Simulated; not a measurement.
# Molecular dynamics of TaHSCl$_{2}$O

The run: molecular dynamics of TaHSCl$_{2}$O. Method and program: RKS PBE-d3bjatm/def2-SVP.

The geometry comes from this level: PBE0-D4/def2-TZVP. Figures and captions count atoms from 1; the log counts them from 0 in places.

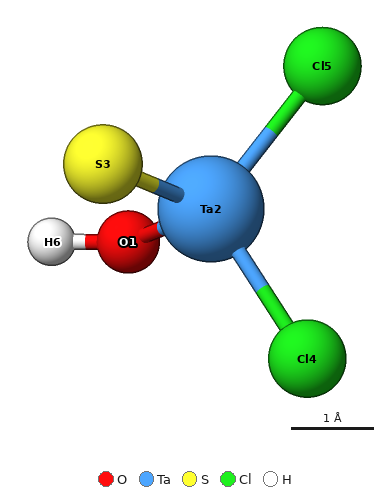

Fig. 1: The structure as given in the input (ball-and-stick view, seen at a tilt; atoms are numbered from 1 in the order of the input). Sticks mark near contacts. Bond lengths as drawn: Cl–Ta 2.29 Å, H–O 0.96 Å, O–Ta 1.87 Å and S–Ta 2.15 Å.

## The input
```yaml
crystal:
  periodic: [false, false, false]
  atoms:
    - {symbol: O, position_ang: [-0.889771, 0.587814, 1.047251]}
    - {symbol: Ta, position_ang: [0.155091, -0.076304, -0.353693]}
    - {symbol: S, position_ang: [1.557300, -1.486881, 0.455065]}
    - {symbol: Cl, position_ang: [-1.192400, -1.140938, -1.861119]}
    - {symbol: Cl, position_ang: [1.301332, 1.646685, -1.322689]}
    - {symbol: H, position_ang: [-0.889451, 0.405623, 1.989086]}
basis:
  gaussian: {orbitals: def2-SVP}
hamiltonian: {xc: {name: PBE}, dispersion: d3bjatm}
md: {timestep: 1 fs, n_steps: 30, ensemble: nve, temperature: 500, initial_velocities: maxwell_boltzmann, seed: 275}
```

Machine: 4 threads of AMD EPYC, 23 GiB of memory available, shared host.

Launched with:
```bash
dft run in.yaml --threads 4 --pin off --events-out ev --progress --plain --max-ram 10444MiB
```

## Log
```
Functional definition: PBE
  name "PBE"
  cite "Perdew, Burke & Ernzerhof, Phys. Rev. Lett. 77, 3865 (1996) doi:10.1103/PhysRevLett.77.3865"
  parent pbe
  parameter kappa = 0.804
  parameter beta = 0.06672455060314922
  exchange = pbe_x(kappa = kappa, mu = beta*pi^2/3)
  correlation = pbe_c(beta = beta)
1100 factors; their error is unknown
mean field evaluation 1: about -39467.5463 eV, gradient 5.8e1 eV
mean field evaluation 2: about -39365.5131 eV, gradient 2.1e2 eV
mean field evaluation 4: about -39469.7401 eV, gradient 4.1e1 eV
mean field evaluation 8: about -39473.9747 eV, gradient 4.1e-1 eV
mean field evaluation 16: about -39473.9112 eV, gradient 1.2e-3 eV
mean field -39473.91123486 eV, -1450.6394815031 hartree, gradient 8.5e-6 eV, S^2 0.000000; 0 other end points of the search recorded, 0 dependent functions left out
the calculation of the forces begins
reference -39473.91129322 eV, -1450.6394836479 hartree; 36, 36 occupied and 69, 69 virtual orbitals, 1100 factors
md step     0: t =     0.00 fs  T =   500.0 K  F+E_penalty+E_count = -39474.11714698 eV  E_kin = 0.258520 eV  conserved = -39473.85862699 eV  (31 SCF iters)
these checks for a lower state are left out or cut short: starts, cluster_reference, orbital_swaps, neighbouring_geometries, increment
1100 factors; their error is unknown
mean field -39473.90917378 eV, -1450.6394057599 hartree, gradient 2.0e-5 eV, S^2 0.000000; 0 other end points of the search recorded, 0 dependent functions left out
the calculation of the forces begins
reference -39473.90923217 eV, -1450.6394079057 hartree; 36, 36 occupied and 69, 69 virtual orbitals, 1100 factors
md step     1: t =     1.00 fs  T =   498.1 K  F+E_penalty+E_count = -39474.11472723 eV  E_kin = 0.257523 eV  conserved = -39473.85720430 eV  (31 SCF iters, 3 dispersion substeps)
[... from here on the SCF iterations and repeated set-up lines of each step are left out, up to the last step ...]
md step     2: t =     2.00 fs  T =   516.8 K  F+E_penalty+E_count = -39474.12510272 eV  E_kin = 0.267226 eV  conserved = -39473.85787653 eV  (32 SCF iters, 3 dispersion substeps)
md step     3: t =     3.00 fs  T =   541.8 K  F+E_penalty+E_count = -39474.13934437 eV  E_kin = 0.280118 eV  conserved = -39473.85922666 eV  (32 SCF iters, 3 dispersion substeps)
md step     4: t =     4.00 fs  T =   540.8 K  F+E_penalty+E_count = -39474.13841045 eV  E_kin = 0.279641 eV  conserved = -39473.85876974 eV  (30 SCF iters, 3 dispersion substeps)
md step     5: t =     5.00 fs  T =   522.2 K  F+E_penalty+E_count = -39474.12762156 eV  E_kin = 0.270015 eV  conserved = -39473.85760706 eV  (32 SCF iters, 3 dispersion substeps)
md step     6: t =     6.00 fs  T =   514.7 K  F+E_penalty+E_count = -39474.12360693 eV  E_kin = 0.266135 eV  conserved = -39473.85747220 eV  (32 SCF iters, 3 dispersion substeps)
md step     7: t =     7.00 fs  T =   521.9 K  F+E_penalty+E_count = -39474.12836735 eV  E_kin = 0.269846 eV  conserved = -39473.85852183 eV  (31 SCF iters, 3 dispersion substeps)
md step     8: t =     8.00 fs  T =   517.3 K  F+E_penalty+E_count = -39474.12672615 eV  E_kin = 0.267482 eV  conserved = -39473.85924368 eV  (31 SCF iters, 3 dispersion substeps)
md step     9: t =     9.00 fs  T =   485.9 K  F+E_penalty+E_count = -39474.10938818 eV  E_kin = 0.251228 eV  conserved = -39473.85816033 eV  (31 SCF iters, 3 dispersion substeps)
md step    10: t =    10.00 fs  T =   454.5 K  F+E_penalty+E_count = -39474.09208320 eV  E_kin = 0.234990 eV  conserved = -39473.85709303 eV  (31 SCF iters, 3 dispersion substeps)
md step    11: t =    11.00 fs  T =   446.6 K  F+E_penalty+E_count = -39474.08913627 eV  E_kin = 0.230910 eV  conserved = -39473.85822595 eV  (32 SCF iters, 3 dispersion substeps)
md step    12: t =    12.00 fs  T =   437.6 K  F+E_penalty+E_count = -39474.08542648 eV  E_kin = 0.226280 eV  conserved = -39473.85914616 eV  (32 SCF iters, 3 dispersion substeps)
md step    13: t =    13.00 fs  T =   404.4 K  F+E_penalty+E_count = -39474.06739975 eV  E_kin = 0.209093 eV  conserved = -39473.85830699 eV  (32 SCF iters, 3 dispersion substeps)
md step    14: t =    14.00 fs  T =   365.2 K  F+E_penalty+E_count = -39474.04610272 eV  E_kin = 0.188815 eV  conserved = -39473.85728763 eV  (32 SCF iters, 3 dispersion substeps)
md step    15: t =    15.00 fs  T =   345.9 K  F+E_penalty+E_count = -39474.03634479 eV  E_kin = 0.178865 eV  conserved = -39473.85747968 eV  (31 SCF iters, 3 dispersion substeps)
md step    16: t =    16.00 fs  T =   341.8 K  F+E_penalty+E_count = -39474.03531407 eV  E_kin = 0.176701 eV  conserved = -39473.85861331 eV  (32 SCF iters, 3 dispersion substeps)
md step    17: t =    17.00 fs  T =   324.7 K  F+E_penalty+E_count = -39474.02686395 eV  E_kin = 0.167898 eV  conserved = -39473.85896640 eV  (32 SCF iters, 3 dispersion substeps)
md step    18: t =    18.00 fs  T =   289.2 K  F+E_penalty+E_count = -39474.00713510 eV  E_kin = 0.149521 eV  conserved = -39473.85761446 eV  (32 SCF iters, 3 dispersion substeps)
md step    19: t =    19.00 fs  T =   267.1 K  F+E_penalty+E_count = -39473.99516073 eV  E_kin = 0.138113 eV  conserved = -39473.85704748 eV  (32 SCF iters, 3 dispersion substeps)
md step    20: t =    20.00 fs  T =   270.8 K  F+E_penalty+E_count = -39473.99847878 eV  E_kin = 0.140018 eV  conserved = -39473.85846081 eV  (32 SCF iters, 3 dispersion substeps)
md step    21: t =    21.00 fs  T =   268.8 K  F+E_penalty+E_count = -39473.99794989 eV  E_kin = 0.138961 eV  conserved = -39473.85898937 eV  (32 SCF iters, 3 dispersion substeps)
md step    22: t =    22.00 fs  T =   246.1 K  F+E_penalty+E_count = -39473.98520801 eV  E_kin = 0.127254 eV  conserved = -39473.85795388 eV  (32 SCF iters, 3 dispersion substeps)
md step    23: t =    23.00 fs  T =   226.8 K  F+E_penalty+E_count = -39473.97443499 eV  E_kin = 0.117273 eV  conserved = -39473.85716234 eV  (32 SCF iters, 3 dispersion substeps)
md step    24: t =    24.00 fs  T =   231.2 K  F+E_penalty+E_count = -39473.97722562 eV  E_kin = 0.119544 eV  conserved = -39473.85768178 eV  (32 SCF iters, 3 dispersion substeps)
md step    25: t =    25.00 fs  T =   245.7 K  F+E_penalty+E_count = -39473.98590740 eV  E_kin = 0.127055 eV  conserved = -39473.85885242 eV  (32 SCF iters, 3 dispersion substeps)
md step    26: t =    26.00 fs  T =   242.2 K  F+E_penalty+E_count = -39473.98401224 eV  E_kin = 0.125204 eV  conserved = -39473.85880822 eV  (31 SCF iters, 3 dispersion substeps)
md step    27: t =    27.00 fs  T =   224.1 K  F+E_penalty+E_count = -39473.97321623 eV  E_kin = 0.115886 eV  conserved = -39473.85733023 eV  (32 SCF iters, 3 dispersion substeps)
md step    28: t =    28.00 fs  T =   225.1 K  F+E_penalty+E_count = -39473.97373689 eV  E_kin = 0.116387 eV  conserved = -39473.85734990 eV  (32 SCF iters, 3 dispersion substeps)
md step    29: t =    29.00 fs  T =   244.5 K  F+E_penalty+E_count = -39473.98526681 eV  E_kin = 0.126406 eV  conserved = -39473.85886116 eV  (32 SCF iters, 3 dispersion substeps)
these checks for a lower state are left out or cut short: starts, cluster_reference, orbital_swaps, neighbouring_geometries, increment
1100 factors; their error is unknown
mean field -39473.78892703 eV, -1450.6349867731 hartree, gradient 2.0e-5 eV, S^2 0.000000; 0 other end points of the search recorded, 0 dependent functions left out
the calculation of the forces begins
reference -39473.78898540 eV, -1450.6349889184 hartree; 36, 36 occupied and 69, 69 virtual orbitals, 1100 factors
1100 factors; their error is unknown
mean field evaluation 256: about -39467.1210 eV, gradient 5.9e1 eV
mean field -39473.78892703 eV, -1450.6349867731 hartree, gradient 2.0e-5 eV, S^2 0.000000; 1 other end points of the search recorded, 0 dependent functions left out
the calculation of the forces begins
reference -39473.78898540 eV, -1450.6349889184 hartree; 36, 36 occupied and 69, 69 virtual orbitals, 1100 factors
md step    30: t =    30.00 fs  T =   248.0 K  F+E_penalty+E_count = -39473.98712258 eV  E_kin = 0.128210 eV  conserved = -39473.85891231 eV  (32 SCF iters, 3 dispersion substeps)
```

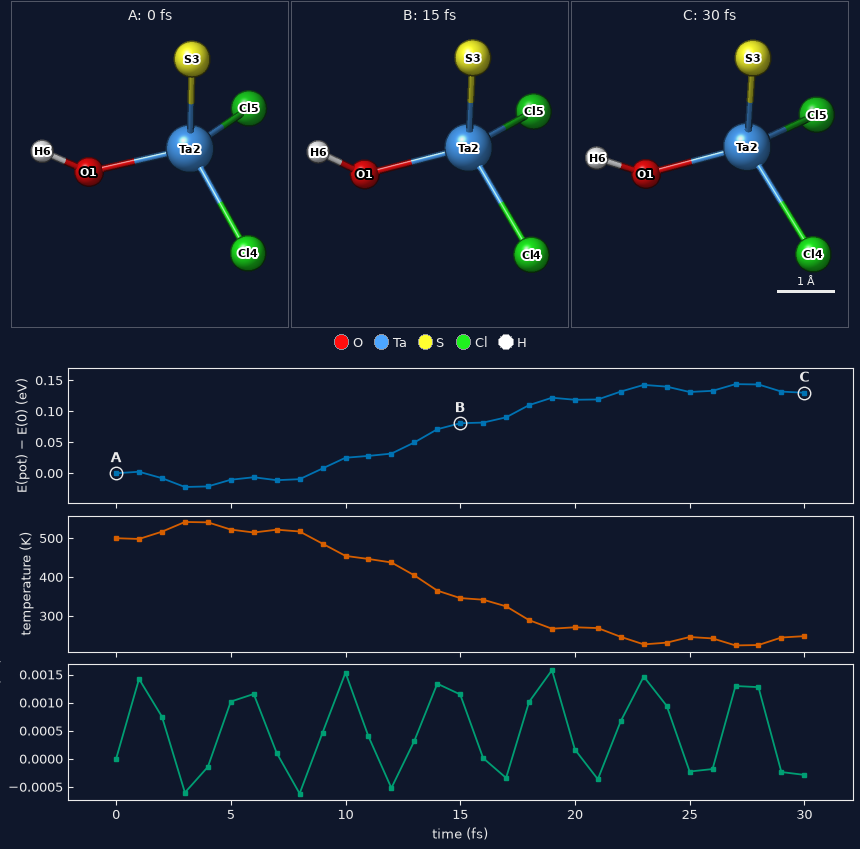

Fig. 2: Frames of the molecular dynamics (ball-and-stick, seen at a tilt) above the curves, on which the letters mark them. The trajectory kept here has 31 frames over 30 fs. The temperature starts at 500 K, ranges from 224 to 542 K and averages 265 K over the second half. The potential energy ends 0.130 eV above its first value. The conserved quantity stays within 0.0022 eV. After an unweighted best fit of the last frame on the first, the root-mean-square displacement is 0.11 Å.

```
Total energy: -39473.98718096 eV, -1450.6422724707 hartree
Atom 0 at    -0.952979     0.579312     1.073276 Å, force     0.062623    -0.136676     0.484294 eV/Å
Atom 1 at     0.162341    -0.068663    -0.301695 Å, force     0.312296    -0.420782    -1.519899 eV/Å
Atom 2 at     1.568830    -1.593688     0.459446 Å, force    -0.626192     0.817961    -0.238703 eV/Å
Atom 3 at    -1.165643    -1.110101    -1.975928 Å, force     0.550605     0.393689     0.895238 eV/Å
Atom 4 at     1.260345     1.678400    -1.490090 Å, force    -0.335514    -0.744976     0.733039 eV/Å
Atom 5 at    -1.053846     0.366039     2.027354 Å, force     0.036182     0.090784    -0.353969 eV/Å
Dipole moment:    -0.334884     0.201254     0.511290 e Å
```

## Trajectory as extended XYZ (Å, eV, eV/Å), 15 of the 31 frames kept, from step=0 to step=30
```
6
Properties=species:S:1:pos:R:3:forces:R:3 step=0 time_fs=0.0 energy=-39474.11715 temperature=500.0
O    -0.8898    0.5878    1.0473   -0.2999   0.3070  -0.2006
Ta    0.1551   -0.0763   -0.3537   -0.1778   0.2428  -0.4336
S     1.5573   -1.4869    0.4551    0.5001  -0.5074   0.3107
Cl   -1.1924   -1.1409   -1.8611   -0.2561  -0.2586  -0.2876
Cl    1.3013    1.6467   -1.3227    0.2728   0.3327  -0.1734
H    -0.8895    0.4056    1.9891   -0.0391  -0.1166   0.7847
6
Properties=species:S:1:pos:R:3:forces:R:3 step=2 time_fs=2.0 energy=-39474.12510 temperature=516.8
O    -0.9015    0.5921    1.0543   -0.1097   0.2584  -0.7459
Ta    0.1562   -0.0760   -0.3498   -0.2857   0.2689  -0.3746
S     1.5595   -1.4960    0.4556    0.3735  -0.3680   0.2484
Cl   -1.1925   -1.1399   -1.8714   -0.1374  -0.1669  -0.1476
Cl    1.2992    1.6509   -1.3358    0.1946   0.1984  -0.0855
H    -0.8909    0.3949    1.9873   -0.0353  -0.1908   1.1052
6
Properties=species:S:1:pos:R:3:forces:R:3 step=4 time_fs=4.0 energy=-39474.13841 temperature=540.8
O    -0.9134    0.5970    1.0598    0.0755  -0.1901   0.6746
Ta    0.1572   -0.0757   -0.3460   -0.3665   0.2689  -0.2980
S     1.5620   -1.5055    0.4565    0.2429  -0.2225   0.1770
Cl   -1.1927   -1.1390   -1.8819   -0.0259  -0.0794  -0.0121
Cl    1.2973    1.6553   -1.3490    0.1188   0.0695   0.0016
H    -0.8938    0.3782    2.0223   -0.0449   0.1534  -0.5431
6
Properties=species:S:1:pos:R:3:forces:R:3 step=6 time_fs=6.0 energy=-39474.12361 temperature=514.7
O    -0.9252    0.6014    1.0668    0.2724  -0.4385   1.0145
Ta    0.1582   -0.0753   -0.3423   -0.4413   0.2650  -0.2181
S     1.5649   -1.5154    0.4575    0.1006  -0.0647   0.1011
Cl   -1.1930   -1.1383   -1.8924    0.0829   0.0055   0.1218
Cl    1.2955    1.6598   -1.3623    0.0436  -0.0591   0.0898
H    -0.8985    0.3667    2.0397   -0.0583   0.2918  -1.1091
6
Properties=species:S:1:pos:R:3:forces:R:3 step=9 time_fs=9.0 energy=-39474.10939 temperature=485.9
O    -0.9415    0.6063    1.0805    0.5088  -0.1212  -1.3292
Ta    0.1594   -0.0746   -0.3367   -0.5374   0.2570  -0.1311
S     1.5694   -1.5302    0.4593   -0.1270   0.1859  -0.0119
Cl   -1.1932   -1.1371   -1.9078    0.2383   0.1253   0.3163
Cl    1.2928    1.6663   -1.3819   -0.0651  -0.2484   0.2220
H    -0.9092    0.3656    2.0067   -0.0176  -0.1985   0.9339
6
Properties=species:S:1:pos:R:3:forces:R:3 step=11 time_fs=11.0 energy=-39474.08914 temperature=446.6
O    -0.9509    0.6090    1.0867    0.6390  -0.2025  -1.4258
Ta    0.1601   -0.0741   -0.3331   -0.5566   0.2228  -0.1054
S     1.5723   -1.5398    0.4605   -0.2627   0.3383  -0.0824
Cl   -1.1930   -1.1361   -1.9177    0.3257   0.1940   0.4316
Cl    1.2910    1.6704   -1.3947   -0.1288  -0.3585   0.3036
H    -0.9176    0.3596    2.0118   -0.0166  -0.1940   0.8784
6
Properties=species:S:1:pos:R:3:forces:R:3 step=13 time_fs=13.0 energy=-39474.06740 temperature=404.4
O    -0.9588    0.6111    1.0899    0.7552  -0.6621   0.0734
Ta    0.1607   -0.0736   -0.3295   -0.5387   0.1652  -0.1085
S     1.5748   -1.5491    0.4616   -0.3787   0.4716  -0.1457
Cl   -1.1924   -1.1350   -1.9271    0.3979   0.2525   0.5327
Cl    1.2890    1.6741   -1.4072   -0.1838  -0.4526   0.3781
H    -0.9268    0.3473    2.0464   -0.0519   0.2254  -0.7300
6
Properties=species:S:1:pos:R:3:forces:R:3 step=15 time_fs=15.0 energy=-39474.03635 temperature=345.9
O    -0.9648    0.6117    1.0929    0.8130  -0.7795   0.3321
Ta    0.1612   -0.0729   -0.3259   -0.5066   0.1067  -0.1477
S     1.5769   -1.5577    0.4625   -0.4846   0.5941  -0.1998
Cl   -1.1915   -1.1336   -1.9359    0.4608   0.3034   0.6243
Cl    1.2869    1.6772   -1.4192   -0.2325  -0.5375   0.4480
H    -0.9378    0.3428    2.0566   -0.0500   0.3127  -1.0568
6
Properties=species:S:1:pos:R:3:forces:R:3 step=17 time_fs=17.0 energy=-39474.02686 temperature=324.7
O    -0.9689    0.6105    1.0965    0.8323  -0.4393  -1.0452
Ta    0.1615   -0.0723   -0.3223   -0.4652   0.0534  -0.2259
S     1.5784   -1.5657    0.4632   -0.5804   0.7051  -0.2434
Cl   -1.1900   -1.1318   -1.9441    0.5153   0.3470   0.7066
Cl    1.2845    1.6798   -1.4308   -0.2749  -0.6137   0.5133
H    -0.9507    0.3490    2.0307   -0.0271  -0.0525   0.2946
6
Properties=species:S:1:pos:R:3:forces:R:3 step=19 time_fs=19.0 energy=-39473.99516 temperature=267.1
O    -0.9710    0.6082    1.0977    0.8326  -0.1844  -1.9544
Ta    0.1618   -0.0717   -0.3188   -0.3977  -0.0101  -0.3381
S     1.5792   -1.5728    0.4636   -0.6528   0.7921  -0.2759
Cl   -1.1880   -1.1297   -1.9515    0.5558   0.3804   0.7747
Cl    1.2817    1.6818   -1.4418   -0.3083  -0.6744   0.5706
H    -0.9647    0.3535    2.0153   -0.0296  -0.3035   1.2232
6
Properties=species:S:1:pos:R:3:forces:R:3 step=21 time_fs=21.0 energy=-39473.99795 temperature=268.8
O    -0.9711    0.6054    1.0945    0.7572  -0.5069  -0.4918
Ta    0.1620   -0.0710   -0.3153   -0.2935  -0.0933  -0.4840
S     1.5792   -1.5789    0.4636   -0.6940   0.8471  -0.2958
Cl   -1.1854   -1.1271   -1.9580    0.5790   0.4021   0.8250
Cl    1.2787    1.6830   -1.4522   -0.3312  -0.7151   0.6175
H    -0.9798    0.3481    2.0400   -0.0175   0.0662  -0.1709
6
Properties=species:S:1:pos:R:3:forces:R:3 step=24 time_fs=24.0 energy=-39473.97723 temperature=231.2
O    -0.9680    0.5988    1.0884    0.5559  -0.6046   0.5075
Ta    0.1621   -0.0701   -0.3103   -0.1106  -0.2149  -0.7721
S     1.5777   -1.5863    0.4630   -0.7184   0.8891  -0.3025
Cl   -1.1802   -1.1225   -1.9662    0.5934   0.4185   0.8774
Cl    1.2734    1.6833   -1.4665   -0.3506  -0.7530   0.6740
H    -1.0031    0.3474    2.0540    0.0303   0.2649  -0.9842
6
Properties=species:S:1:pos:R:3:forces:R:3 step=26 time_fs=26.0 energy=-39473.98401 temperature=242.2
O    -0.9641    0.5925    1.0855    0.5123  -0.1666  -0.8119
Ta    0.1622   -0.0696   -0.3072    0.0120  -0.2789  -1.0033
S     1.5756   -1.5898    0.4622   -0.7160   0.8954  -0.2925
Cl   -1.1760   -1.1188   -1.9704    0.5933   0.4206   0.8997
Cl    1.2695    1.6825   -1.4751   -0.3551  -0.7670   0.7040
H    -1.0175    0.3587    2.0206   -0.0466  -0.1034   0.5040
6
Properties=species:S:1:pos:R:3:forces:R:3 step=28 time_fs=28.0 energy=-39473.97374 temperature=225.1
O    -0.9590    0.5859    1.0807    0.4206   0.0778  -1.2825
Ta    0.1622   -0.0691   -0.3043    0.1513  -0.3456  -1.2544
S     1.5726   -1.5923    0.4610   -0.6867   0.8730  -0.2713
Cl   -1.1711   -1.1147   -1.9737    0.5798   0.4127   0.9065
Cl    1.2651    1.6809   -1.4830   -0.3504  -0.7653   0.7243
H    -1.0338    0.3665    2.0047   -0.1147  -0.2526   1.1775
6
Properties=species:S:1:pos:R:3:forces:R:3 step=30 time_fs=30.0 energy=-39473.98712 temperature=248.0
O    -0.9530    0.5793    1.0733    0.0626  -0.1367   0.4843
Ta    0.1623   -0.0687   -0.3017    0.3123  -0.4208  -1.5199
S     1.5688   -1.5937    0.4594   -0.6262   0.8180  -0.2387
Cl   -1.1656   -1.1101   -1.9759    0.5506   0.3937   0.8952
Cl    1.2603    1.6784   -1.4901   -0.3355  -0.7450   0.7330
H    -1.0538    0.3660    2.0274    0.0362   0.0908  -0.3540
```

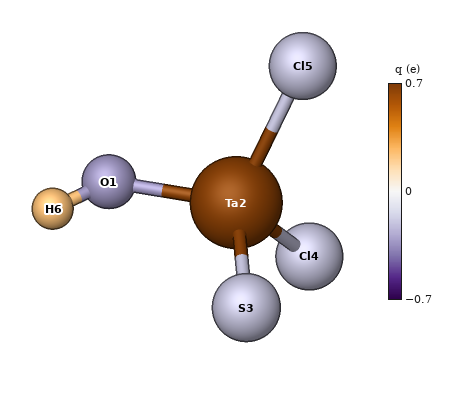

Fig. 3: Mulliken charges, as the colour of each atom (ball-and-stick view, seen at a tilt; atoms are numbered from 1 in the order of the input). By element: O −0.32, Ta +0.66, S −0.19, Cl −0.20 to −0.19 and H +0.24 e.

## Results in brief

- outcome: finished
- mean temperature over the second half: 265 K
- trajectory: 30 steps, 30 fs
- ensemble: nve
- temperature in the input: 500 K
- time step: 1 fs
- potential energy (last step): −39473.9872 eV
- mean-field energy (last step): −39473.7890 eV
- dispersion energy (last step): −0.1982 eV
- SCF solution under orbital rotations (last step): stable
- largest force (length of the vector) (last step): 1.608 eV/Å
- dipole moment (last step): 3.09 D
- wall time: 31 s (CPU time 1.9 min)
- peak memory: 0.18 GiB

So short a trajectory is not equilibrated.
